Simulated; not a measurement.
# Infrared spectrum of CdS from first principles

Greenockite (CdS, space group P6₃mc, No. 186), with a = 4.150 Å and c = 6.737 Å. Zone-centre modes computed with PBEsol by linear response. Each line is drawn with a width of 10 cm⁻¹, chosen for the plot; the lines are those of transverse modes, and the longitudinal ones of polar modes lie higher.

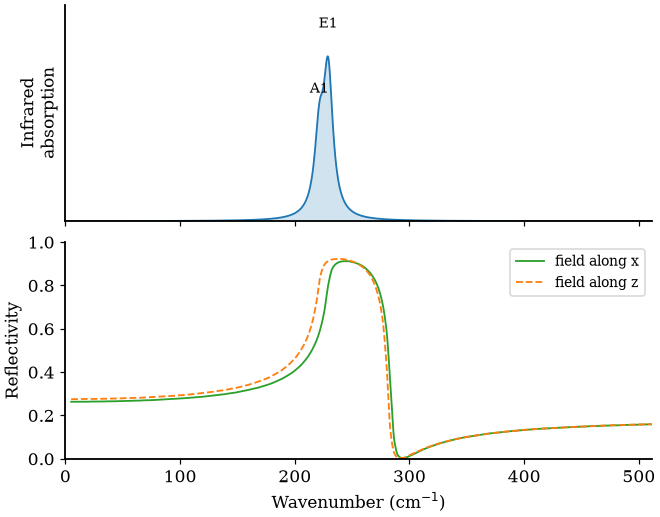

The primitive cell has four atoms, so there are 9 optical modes at the zone centre; they fall on six frequencies. The strongest infrared line is the E1 one at 229.1 cm⁻¹. With the field along x more than 80 % of the light is reflected from about 230 to 270 cm⁻¹: the reststrahlen band. The reflectivity treats each mode as an oscillator whose damping is assumed to be 2 % of its frequency.

| frequency (cm⁻¹) | modes | infrared (strongest = 100) |
| --- | --- | --- |
| 43.6 | 2 | 0 |
| 130.7 | 1 | 0 |
| 221.4 | 1 | 54 |
| 229.1 | 2 | 100 |
| 241.5 | 2 | 0 |
| 288.2 | 1 | 0 |

Run time: 90 s on 4 threads of Intel Xeon Platinum 8259CL at 2.50GHz (Skylake/Cascade Lake), shared host (DFPT phonons, PBEsol, CdS, 4 atoms, k-mesh 9×9×4, cutoff 420 eV).
